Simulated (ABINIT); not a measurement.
# Phonon branches of Hf

Hafnium (Hf), hexagonal, space group P6₃/mmc (No. 194), a = 3.205 Å and c = 5.074 Å. Frequencies computed with PBE in ABINIT from force constants that density-functional perturbation theory gave on 4 × 4 × 2 wavevectors, at the computed lattice constants.

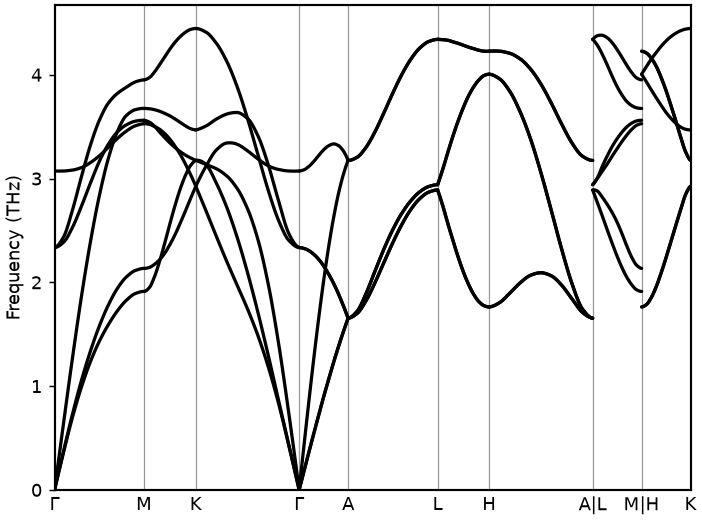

The primitive cell holds two atoms, which makes six branches: three acoustic ones and three optical ones. The top of the dispersion is 4.45 THz, reached at K. Along Γ–A, for example, the two lowest branches coincide: they are the transverse acoustic pair, which reaches 1.65 THz at A. Next to Γ, towards M, the slopes of the three acoustic branches are 2.0, 2.1 and 3.6 km/s; these are the speeds of sound in that direction.

Measured cost of this study's runs, whether or not they are used above (ABINIT, PBE, Hf, 2 atoms, k-mesh 12×12×6, cutoff 25 Ha), on shared hosts:

| run | q-mesh | hardware | wall time |
| --- | --- | --- | --- |
| single point | – | 16 MPI ranks of Arm Neoverse V2 | 7 s |
| phonons by linear response | 4×4×2 | 16 MPI ranks of Arm Neoverse V2 | 17 min |
| phonon dispersion | 4×4×2 | 1 thread of Arm Neoverse V2 | 0.52 s |

Each time is that of one step. Some steps read the files of earlier runs, which need not all be listed here.
